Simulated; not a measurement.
# Phonons of Cs

Cs in the cubic space group Im3̄m, a = 6.159 Å. The plot shows phonons computed with PBE by density-functional perturbation theory on 3 × 3 × 3 wavevectors (a plane-wave cutoff of 420 eV and 9 × 9 × 9 k-points), at the computed lattice constants.

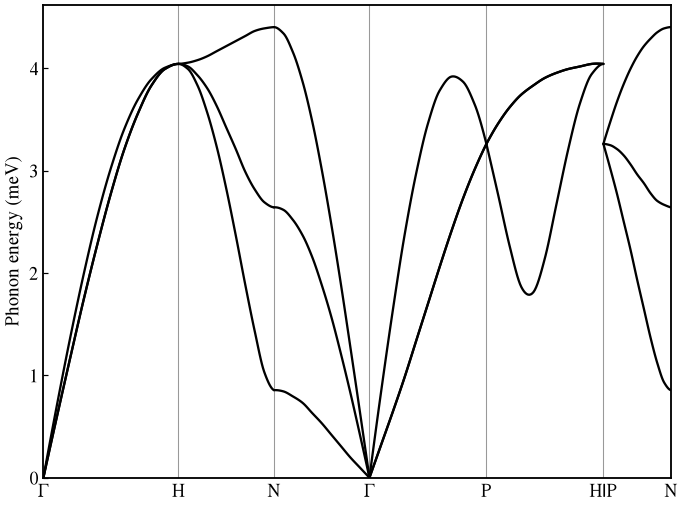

One atom in the primitive cell leaves just the three acoustic branches. The slopes of the acoustic branches next to Γ give speeds of sound towards H of 0.9 km/s for the two transverse waves and 1.1 km/s for the longitudinal one. Along Γ–P, for example, the two lowest branches coincide: they are the transverse acoustic pair, which reaches 3.3 meV at P.

| point | frequencies (meV) |
| --- | --- |
| Γ | 0.0 (3×) |
| H | 4.0 (3×) |
| N | 0.9, 2.6, 4.4 |
| P | 3.3 (3×) |

Measured cost: 3 min on 4 threads of Arm Neoverse V1, shared host (DFPT phonons and electron-phonon coupling, PBE, Cs, 1 atom, k-mesh 9×9×9, cutoff 420 eV, q-mesh 3×3×3, dense mesh 12×12×12).
